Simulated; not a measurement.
# C₃H₁₂InN: single points with varied inputs

How do the results and run time of C₃H₁₂InN respond when the settings are drawn wide?

Computed with an electronic-structure code, Gaussian basis. Level: the settings change from run to run.

## (1) The relaxed structure

The structure was relaxed beforehand with PBE0-D4 in a triple-zeta def2 set. In takes a core potential in def2 sets; no spin-orbit term is included.

SMILES `[CH3][In-]([CH3])([CH3])[NH3+]`, 17 atoms, charge 0, spin multiplicity 1.

Atoms are counted from 1 here; the program's logs count them from 0.

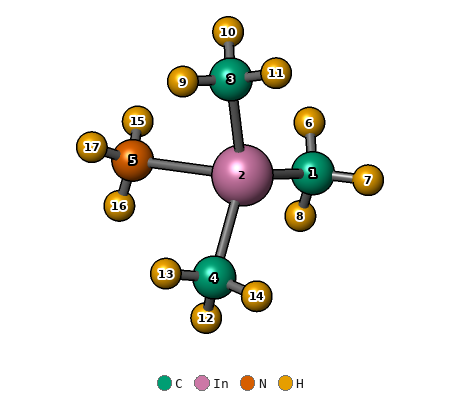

The geometry (carbon teal, indium pink, nitrogen orange, hydrogen amber); atoms are numbered from 1 in the order of the file.

## (2) wB97M-V/STO-3G

This run has atoms shaken by 0.08 Å.

in.yaml reads:

```yaml
crystal:
  periodic: [false, false, false]
  atoms:
    - {symbol: C, position_ang: [-1.133650, 0.927348, -1.710314]}
    - {symbol: In, position_ang: [0.220947, -0.066010, -0.366923]}
    - {symbol: C, position_ang: [2.215139, 0.649850, -0.110936]}
    - {symbol: C, position_ang: [-0.304805, -2.219822, -0.033885]}
    - {symbol: N, position_ang: [-0.821095, 0.507889, 1.599388]}
    - {symbol: H, position_ang: [-0.942017, 2.007725, -1.525333]}
    - {symbol: H, position_ang: [-0.891498, 0.615505, -2.818185]}
    - {symbol: H, position_ang: [-2.186615, 0.668070, -1.662422]}
    - {symbol: H, position_ang: [2.592020, 0.188088, 0.817421]}
    - {symbol: H, position_ang: [2.075443, 1.859802, 0.083640]}
    - {symbol: H, position_ang: [2.983299, 0.473709, -0.871705]}
    - {symbol: H, position_ang: [-1.117059, -2.498533, -0.107241]}
    - {symbol: H, position_ang: [0.389284, -2.692370, 1.065477]}
    - {symbol: H, position_ang: [0.126191, -2.791478, -0.725063]}
    - {symbol: H, position_ang: [-1.143916, 1.525556, 1.677835]}
    - {symbol: H, position_ang: [-1.846026, 0.124857, 1.695750]}
    - {symbol: H, position_ang: [-0.237568, 0.391603, 2.560894]}
basis:
  gaussian: {orbitals: STO-3G}
hamiltonian: {xc: {name: wB97M-V}}
```

The run is started by

```console
$ dft run in.yaml --threads 4 --pin off --events-out ev --progress --plain --max-ram 11315MiB
```

The log of the run:

```text
Functional definition: wB97M-V
  name "wB97M-V"
  cite "Mardirossian & Head-Gordon, J. Chem. Phys. 144, 214110 (2016) doi:10.1063/1.4952647"
  cite "Becke, J. Chem. Phys. 107, 8554 (1997) doi:10.1063/1.475007"
  cite "Vydrov & Van Voorhis, J. Chem. Phys. 133, 244103 (2010) doi:10.1063/1.3521275"
  # Of w^i u^j: cxij and so on, Table III.
  parameter omega = 0.3/bohr
  parameter cx = 0.15
  parameter cx01 = 1.007
  parameter cx10 = 0.259
  parameter css00 = 0.443
  parameter css04 = -1.437
  parameter css10 = -4.535
  parameter css20 = -3.390
  parameter css43 = 4.278
  parameter cos00 = 1.000
  parameter cos10 = 1.358
  parameter cos20 = 2.924
  parameter cos21 = -8.812
  parameter cos60 = -1.390
  parameter cos61 = 9.142
  parameter b = 6.0
  parameter c = 0.01
  gx(w, u) = 1 - cx + cx01*u + cx10*w
  gss(w, u) = css00 + css04*u^4 + css10*w + css20*w^2 + css43*w^4*u^3
  gos(w, u) = cos00 + cos10*w + (cos20 + cos21*u)*w^2 + (cos60 + cos61*u)*w^6
  exchange = spin_sum(e_x_unif_sr(omega)*gx(b97_w, b97_u_x)) + cx*exact_x_sr(omega) + exact_x_lr(omega)
  correlation = spin_sum(e_c_pw_mod_same_spin*gss(b97_w, b97_u_same))
      + integral(e_c_pw_mod_opposite_spin*gos(b97_w_opposite, b97_u_opposite)) + vv10(b, c)
810 factors; integrals over basis functions are off by at most 1.2e-4 eV
251 factors; integrals over basis functions are off by at most 1.8e-6 eV
mean field evaluation 1: about -159429.7994 eV, gradient 1.2e1 eV
mean field evaluation 2: about -159430.4638 eV, gradient 5.2e0 eV
mean field evaluation 4: about -159430.5683 eV, gradient 1.8e-1 eV
mean field evaluation 8: about -159430.3960 eV, gradient 2.9e-2 eV
mean field evaluation 16: about -159430.3960 eV, gradient 3.5e-5 eV
mean field -159430.39597642 eV, -5858.9589863296 hartree, gradient 3.5e-5 eV, S^2 0.000000; 0 other end points of the search recorded, 0 dependent functions left out
reference -159430.39601491 eV, -5858.9589877442 hartree; 43, 43 occupied and 16, 16 virtual orbitals, 810 factors
Total energy: -159430.39601491 eV, -5858.9589877442 hartree
```

It took 5.5 s on 4 threads of Arm Neoverse V1, shared host.

## (3) r2SCAN0/def2-TZVP

This run has unrestricted orbitals, atoms shaken by 0.03 Å, density fitting with def2-universal-jkfit, the search for lower states set to off.

in.yaml reads:

```yaml
crystal:
  periodic: [false, false, false]
  atoms:
    - {symbol: C, position_ang: [-1.089107, 0.946987, -1.740445]}
    - {symbol: In, position_ang: [0.196340, -0.124168, -0.342312]}
    - {symbol: C, position_ang: [2.145446, 0.694485, 0.042400]}
    - {symbol: C, position_ang: [-0.166247, -2.328627, -0.001597]}
    - {symbol: N, position_ang: [-0.843645, 0.630828, 1.635531]}
    - {symbol: H, position_ang: [-1.085319, 2.027701, -1.574605]}
    - {symbol: H, position_ang: [-0.789160, 0.761652, -2.803258]}
    - {symbol: H, position_ang: [-2.154601, 0.661181, -1.648848]}
    - {symbol: H, position_ang: [2.580762, 0.252259, 0.982251]}
    - {symbol: H, position_ang: [2.094364, 1.800887, 0.188535]}
    - {symbol: H, position_ang: [2.877176, 0.500664, -0.760404]}
    - {symbol: H, position_ang: [-1.208097, -2.449821, 0.004513]}
    - {symbol: H, position_ang: [0.319667, -2.562951, 0.903201]}
    - {symbol: H, position_ang: [0.283208, -2.900532, -0.852300]}
    - {symbol: H, position_ang: [-1.038372, 1.614140, 1.604125]}
    - {symbol: H, position_ang: [-1.732878, 0.176628, 1.837590]}
    - {symbol: H, position_ang: [-0.311719, 0.492437, 2.496795]}
basis:
  gaussian: {orbitals: def2-TZVP, fitting: {mean_field: def2-universal-jkfit}}
magnetization: {spin_polarized: true, initial_magnetization: 0}
hamiltonian: {xc: {name: r2SCAN0}}
scf: {lower_state_search: off}
```

Same command.

The log of the run:

```text
Functional definition: r2SCAN0
  name "r2SCAN0"
  cite "Bursch, Neugebauer, Ehlert & Grimme, J. Chem. Phys. 156, 134105 (2022) doi:10.1063/5.0086040"
  cite "Furness, Kaplan, Ning, Perdew & Sun, J. Phys. Chem. Lett. 11, 8208 (2020) doi:10.1021/acs.jpclett.0c02405"
  cite "Furness, Kaplan, Ning, Perdew & Sun, J. Phys. Chem. Lett. 11, 9248 (2020) doi:10.1021/acs.jpclett.0c03077"
  parent r2scan
  parameter a = 0.25
  parameter k0 = 0.174
  parameter k1 = 0.065
  parameter a1 = 4.9479
  exchange = (1 - a)*r2scan_x(k0 = k0, k1 = k1, a1 = a1) + a*exact_x
  correlation = r2scan_c
these checks for a lower state are left out or cut short: stability, starts, cluster_reference, orbital_swaps, neighbouring_geometries, increment
736 factors; integrals over basis functions are off by at most 4.6e-1 eV
mean field evaluation 1: about -9951.4383 eV, gradient 6.6e1 eV
mean field evaluation 2: about -9947.1814 eV, gradient 6.9e1 eV
mean field evaluation 4: about -9970.2794 eV, gradient 2.3e0 eV
mean field evaluation 8: about -9970.3073 eV, gradient 1.1e-1 eV
mean field evaluation 16: about -9970.3073 eV, gradient 1.6e-5 eV
mean field -9970.30729870 eV, -366.4020351102 hartree, gradient 3.1e-6 eV, S^2 0.000000; 0 other end points of the search recorded, 0 dependent functions left out
reference -9970.30731242 eV, -366.4020356145 hartree; 29, 29 occupied and 217, 217 virtual orbitals, 736 factors
Total energy: -9970.30731242 eV, -366.4020356145 hartree
Checks for a lower state left out: stability, starts, cluster_reference, orbital_swaps, neighbouring_geometries, increment
```

Wall time 6.5 s (4 threads of Arm Neoverse V1, shared host).

⟨S²⟩ 0.000.

## (4) rPW86-PBE/def2-mTZVPP

Options: atoms shaken by 0.15 Å, a grid of angular degree 11, a point charge of -1.00 e beside it, D4 dispersion, high accuracy, the search for lower states set to light.

in.yaml reads:

```yaml
crystal:
  periodic: [false, false, false]
  atoms:
    - {symbol: C, position_ang: [-1.020435, 0.664169, -1.790072]}
    - {symbol: In, position_ang: [0.310160, -0.295104, -0.610955]}
    - {symbol: C, position_ang: [2.280963, 0.513998, -0.033700]}
    - {symbol: C, position_ang: [0.077605, -2.415052, -0.167221]}
    - {symbol: N, position_ang: [-1.059869, 0.842610, 1.664351]}
    - {symbol: H, position_ang: [-1.091300, 1.948388, -1.578680]}
    - {symbol: H, position_ang: [-0.745402, 0.867520, -2.833249]}
    - {symbol: H, position_ang: [-1.913672, 0.507647, -1.550101]}
    - {symbol: H, position_ang: [2.735323, 0.282854, 0.898739]}
    - {symbol: H, position_ang: [1.926117, 1.818715, 0.089081]}
    - {symbol: H, position_ang: [3.040286, 0.616707, -0.647276]}
    - {symbol: H, position_ang: [-1.215678, -2.663538, 0.155459]}
    - {symbol: H, position_ang: [0.110140, -2.789035, 1.086626]}
    - {symbol: H, position_ang: [0.579482, -2.696630, -0.844293]}
    - {symbol: H, position_ang: [-1.016951, 1.741407, 1.525705]}
    - {symbol: H, position_ang: [-1.542560, 0.266862, 1.947410]}
    - {symbol: H, position_ang: [-0.105677, 0.531282, 2.830085]}
basis:
  gaussian: {orbitals: def2-mTZVPP, final_grid: {core_spheres: 5, valence_spheres: 4, degree: 11}, point_charges: [{charge: -1.00, position_ang: [7.894, 0.845, -0.687]}]}
hamiltonian: {xc: {name: rPW86-PBE}, dispersion: d4}
accuracy: high
scf: {lower_state_search: light}
output: {forces: true}
```

Launched as before.

The log of the run:

```text
Functional definition: rPW86-PBE
  name "rPW86-PBE"
  cite "Murray, Lee & Langreth, J. Chem. Theory Comput. 5, 2754 (2009) doi:10.1021/ct900365q"
  cite "Perdew, Burke & Ernzerhof, Phys. Rev. Lett. 77, 3865 (1996) doi:10.1103/PhysRevLett.77.3865"
  parent pbe
  exchange = rpw86_x
  correlation = pbe_c
4071 factors; integrals over basis functions are off by at most 6.5e-8 eV
mean field evaluation 1: about -9936.3826 eV, gradient 1.4e2 eV
mean field evaluation 2: about -9845.5422 eV, gradient 2.0e2 eV
mean field evaluation 4: about -9974.7966 eV, gradient 4.2e1 eV
mean field evaluation 8: about -9978.9774 eV, gradient 2.6e-1 eV
mean field evaluation 16: about -9978.9377 eV, gradient 8.2e-4 eV
mean field -9978.93771211 eV, -366.7191969533 hartree, gradient 4.9e-8 eV, S^2 0.000000; 0 other end points of the search recorded, 0 dependent functions left out
the calculation of the forces begins
reference -9978.93773951 eV, -366.7191979600 hartree; 29, 29 occupied and 148, 148 virtual orbitals, 4071 factors
Total energy: -9979.31254281 eV, -366.7329717271 hartree
Atom 0 at    -1.020435     0.664169    -1.790072 Å, force     5.853970     7.340824    -2.617391 eV/Å
Atom 1 at     0.310160    -0.295104    -0.610955 Å, force     2.253004    -0.493406     2.296267 eV/Å
Atom 2 at     2.280963     0.513998    -0.033700 Å, force    -4.971250     3.819528     2.489597 eV/Å
Atom 3 at     0.077605    -2.415052    -0.167221 Å, force   -11.428574     3.622317    15.330557 eV/Å
Atom 4 at    -1.059869     0.842610     1.664351 Å, force    16.265383     4.538096    -2.471838 eV/Å
Atom 5 at    -1.091300     1.948388    -1.578680 Å, force     0.677655    -2.839537     0.049813 eV/Å
Atom 6 at    -0.745402     0.867520    -2.833249 Å, force    -0.526336    -1.045335    -0.212642 eV/Å
Atom 7 at    -1.913672     0.507647    -1.550101 Å, force    -7.868743    -2.142236     1.176245 eV/Å
Atom 8 at     2.735323     0.282854     0.898739 Å, force     0.029911    -0.448903     1.247295 eV/Å
Atom 9 at     1.926117     1.818715     0.089081 Å, force     0.929836    -3.250304    -0.120090 eV/Å
Atom 10 at     3.040286     0.616707    -0.647276 Å, force     3.688442     0.189289    -3.722220 eV/Å
Atom 11 at    -1.215678    -2.663538     0.155459 Å, force     3.009493     0.380041    -2.731882 eV/Å
Atom 12 at     0.110140    -2.789035     1.086626 Å, force     1.715329     1.001860    -3.671125 eV/Å
Atom 13 at     0.579482    -2.696630    -0.844293 Å, force     6.468626    -5.890700    -9.191458 eV/Å
Atom 14 at    -1.016951     1.741407     1.525705 Å, force    -0.758110     6.079627    -0.369315 eV/Å
Atom 15 at    -1.542560     0.266862     1.947410 Å, force   -12.794092   -12.294786     6.313314 eV/Å
Atom 16 at    -0.105677     0.531282     2.830085 Å, force    -2.548400     1.431325    -3.795406 eV/Å
Dipole moment:    -0.092635     0.343512     0.448258 e Å
```

Wall time 8.5 s (4 threads of Arm Neoverse V1, shared host); peak memory 0.82 GiB.

Largest force 19.462 eV/Å, dipole 2.75 D.

## (5) B97/def2-TZVPD

in.yaml reads:

```yaml
crystal:
  periodic: [false, false, false]
  atoms:
    - {symbol: C, position_ang: [-1.122148, 0.920555, -1.742358]}
    - {symbol: In, position_ang: [0.197591, -0.143555, -0.375970]}
    - {symbol: C, position_ang: [2.157121, 0.697218, 0.064909]}
    - {symbol: C, position_ang: [-0.143010, -2.264469, -0.019946]}
    - {symbol: N, position_ang: [-0.875587, 0.631507, 1.667085]}
    - {symbol: H, position_ang: [-1.060139, 2.001961, -1.596673]}
    - {symbol: H, position_ang: [-0.846263, 0.713602, -2.779359]}
    - {symbol: H, position_ang: [-2.162586, 0.612229, -1.612536]}
    - {symbol: H, position_ang: [2.581475, 0.265558, 0.974913]}
    - {symbol: H, position_ang: [2.107086, 1.782193, 0.186389]}
    - {symbol: H, position_ang: [2.854129, 0.490901, -0.751137]}
    - {symbol: H, position_ang: [-1.210241, -2.494889, 0.029335]}
    - {symbol: H, position_ang: [0.325992, -2.592654, 0.911056]}
    - {symbol: H, position_ang: [0.283738, -2.861476, -0.829750]}
    - {symbol: H, position_ang: [-1.055761, 1.627703, 1.626670]}
    - {symbol: H, position_ang: [-1.760478, 0.160228, 1.813210]}
    - {symbol: H, position_ang: [-0.290121, 0.452988, 2.474462]}
basis:
  gaussian: {orbitals: def2-TZVPD}
hamiltonian: {xc: {name: B97}}
output: {forces: true}
```

Same command.

The log of the run:

```text
Functional definition: B97
  name "B97"
  cite "Becke, J. Chem. Phys. 107, 8554 (1997) doi:10.1063/1.475007"
  parameter cx = 0.1943
  parameter cx0 = 0.8094
  parameter cx1 = 0.5073
  parameter cx2 = 0.7481
  parameter css0 = 0.1737
  parameter css1 = 2.3487
  parameter css2 = -2.4868
  parameter cos0 = 0.9454
  parameter cos1 = 0.7471
  parameter cos2 = -4.5961
  exchange = spin_sum(e_x_unif_s*poly(b97_u_x, cx0, cx1, cx2)) + cx*exact_x
  correlation = spin_sum(e_c_pw_same_spin*poly(b97_u_same, css0, css1, css2))
      + integral(e_c_pw_opposite_spin*poly(b97_u_opposite, cos0, cos1, cos2))
1819 factors; their error is unknown
mean field evaluation 1: about -9948.1206 eV, gradient 1.1e2 eV
mean field evaluation 2: about -9930.7731 eV, gradient 1.3e2 eV
mean field evaluation 4: about -9972.0228 eV, gradient 7.0e0 eV
mean field evaluation 8: about -9972.1241 eV, gradient 5.6e-2 eV
mean field evaluation 16: about -9972.1216 eV, gradient 1.3e-4 eV
mean field -9972.12164542 eV, -366.4687111223 hartree, gradient 1.1e-5 eV, S^2 0.000000; 0 other end points of the search recorded, 0 dependent functions left out
the calculation of the forces begins
reference -9972.12168846 eV, -366.4687127039 hartree; 29, 29 occupied and 283, 283 virtual orbitals, 1819 factors
Total energy: -9972.12168846 eV, -366.4687127039 hartree
Atom 0 at    -1.122148     0.920555    -1.742358 Å, force    -0.087860     0.070734    -0.105339 eV/Å
Atom 1 at     0.197591    -0.143555    -0.375970 Å, force     0.045795    -0.032915    -0.086997 eV/Å
Atom 2 at     2.157121     0.697218     0.064909 Å, force     0.142481     0.055717     0.021340 eV/Å
Atom 3 at    -0.143010    -2.264469    -0.019946 Å, force    -0.018752    -0.152347     0.015650 eV/Å
Atom 4 at    -0.875587     0.631507     1.667085 Å, force    -0.012169     0.009037     0.023381 eV/Å
Atom 5 at    -1.060139     2.001961    -1.596673 Å, force    -0.006560     0.063507    -0.000269 eV/Å
Atom 6 at    -0.846263     0.713602    -2.779359 Å, force     0.008437    -0.005726    -0.062178 eV/Å
Atom 7 at    -2.162586     0.612229    -1.612536 Å, force    -0.062966    -0.007648    -0.001208 eV/Å
Atom 8 at     2.581475     0.265558     0.974913 Å, force     0.034402    -0.015919     0.051313 eV/Å
Atom 9 at     2.107086     1.782193     0.186389 Å, force     0.010129     0.061609     0.010897 eV/Å
Atom 10 at     2.854129     0.490901    -0.751137 Å, force     0.046936    -0.007081    -0.041372 eV/Å
Atom 11 at    -1.210241    -2.494889     0.029335 Å, force    -0.058091    -0.025842     0.006502 eV/Å
Atom 12 at     0.325992    -2.592654     0.911056 Å, force     0.020626    -0.030687     0.051456 eV/Å
Atom 13 at     0.283738    -2.861476    -0.829750 Å, force     0.020989    -0.042346    -0.041677 eV/Å
Atom 14 at    -1.055761     1.627703     1.626670 Å, force    -0.030613     0.105044     0.019022 eV/Å
Atom 15 at    -1.760478     0.160228     1.813210 Å, force    -0.097659    -0.037592     0.038058 eV/Å
Atom 16 at    -0.290121     0.452988     2.474462 Å, force     0.044874    -0.007545     0.101421 eV/Å
Dipole moment:    -0.377038     0.272273     0.717743 e Å
```

Wall time 18 s (4 threads of Arm Neoverse V1, shared host); peak memory 1.3 GiB.

Largest force 0.154 eV/Å, dipole 4.11 D.

## (6) HSE06/def2-TZVPD

This run has relativity set to none.

Changes to in.yaml since step 5:

```diff
@@ -22,3 +22,3 @@
   gaussian: {orbitals: def2-TZVPD}
-hamiltonian: {xc: {name: B97}}
+hamiltonian: {xc: {name: HSE06}, pseudopotentials: {relativity: none}}
 output: {forces: true}
```

The command is unchanged.

The log of the run:

```text
Functional definition: HSE06
  name "HSE06"
  cite "Heyd, Scuseria & Ernzerhof, J. Chem. Phys. 118, 8207 (2003) doi:10.1063/1.1564060"
  cite "Krukau, Vydrov, Izmaylov & Scuseria, J. Chem. Phys. 125, 224106 (2006) doi:10.1063/1.2404663"
  cite "Heyd & Scuseria, J. Chem. Phys. 120, 7274 (2004) doi:10.1063/1.1668634"
  cite "Ernzerhof & Perdew, J. Chem. Phys. 109, 3313 (1998) doi:10.1063/1.476928"
  cite "Perdew, Burke & Ernzerhof, Phys. Rev. Lett. 77, 3865 (1996) doi:10.1103/PhysRevLett.77.3865"
  parent pbe
  parameter a = 0.25
  parameter omega = 0.11/bohr
  # The whole range is PBE's own exchange, as in plane waves. The composition of these papers is wPBEh.
  exchange = pbe_x - a*pbe_x_sr(omega) + a*exact_x_sr(omega)
  correlation = pbe_c
1826 factors; their error is unknown
276 factors; integrals over basis functions are off by at most 2.4e-7 eV
mean field evaluation 1: about -9942.9872 eV, gradient 1.0e2 eV
mean field evaluation 2: about -9925.0639 eV, gradient 1.3e2 eV
mean field evaluation 4: about -9966.5688 eV, gradient 6.8e0 eV
mean field evaluation 8: about -9966.6661 eV, gradient 5.9e-2 eV
mean field evaluation 16: about -9966.6792 eV, gradient 2.3e-4 eV
mean field -9966.67922139 eV, -366.2687057282 hartree, gradient 7.0e-6 eV, S^2 0.000000; 0 other end points of the search recorded, 0 dependent functions left out
the calculation of the forces begins
reference -9966.67928530 eV, -366.2687080771 hartree; 29, 29 occupied and 283, 283 virtual orbitals, 1826 factors
Total energy: -9966.67928530 eV, -366.2687080771 hartree
Atom 0 at    -1.122148     0.920555    -1.742358 Å, force    -0.013588     0.010795    -0.017038 eV/Å
Atom 1 at     0.197591    -0.143555    -0.375970 Å, force     0.006238    -0.004342    -0.011722 eV/Å
Atom 2 at     2.157121     0.697218     0.064909 Å, force     0.022777     0.008702     0.002852 eV/Å
Atom 3 at    -0.143010    -2.264469    -0.019946 Å, force    -0.002739    -0.024127     0.002007 eV/Å
Atom 4 at    -0.875587     0.631507     1.667085 Å, force     0.002690    -0.001706    -0.004961 eV/Å
Atom 5 at    -1.060139     2.001961    -1.596673 Å, force    -0.001556     0.009753    -0.001261 eV/Å
Atom 6 at    -0.846263     0.713602    -2.779359 Å, force     0.002893    -0.001882    -0.010440 eV/Å
Atom 7 at    -2.162586     0.612229    -1.612536 Å, force    -0.009451    -0.000279    -0.001295 eV/Å
Atom 8 at     2.581475     0.265558     0.974913 Å, force     0.006428    -0.001892     0.007292 eV/Å
Atom 9 at     2.107086     1.782193     0.186389 Å, force     0.002842     0.008836     0.001688 eV/Å
Atom 10 at     2.854129     0.490901    -0.751137 Å, force     0.007087    -0.002256    -0.008041 eV/Å
Atom 11 at    -1.210241    -2.494889     0.029335 Å, force    -0.008456    -0.005331     0.000793 eV/Å
Atom 12 at     0.325992    -2.592654     0.911056 Å, force     0.002594    -0.005684     0.007062 eV/Å
Atom 13 at     0.283738    -2.861476    -0.829750 Å, force     0.004062    -0.006040    -0.008251 eV/Å
Atom 14 at    -1.055761     1.627703     1.626670 Å, force    -0.008903     0.020870     0.006862 eV/Å
Atom 15 at    -1.760478     0.160228     1.813210 Å, force    -0.019904    -0.006601     0.011704 eV/Å
Atom 16 at    -0.290121     0.452988     2.474462 Å, force     0.006987     0.001182     0.022748 eV/Å
Dipole moment:    -0.378217     0.273126     0.719992 e Å
```

Wall time 11 s (4 threads of Arm Neoverse V1, shared host); peak memory 1.4 GiB.

Largest force 0.025 eV/Å, dipole 4.12 D.

(Part 1 of 2 ends here.)
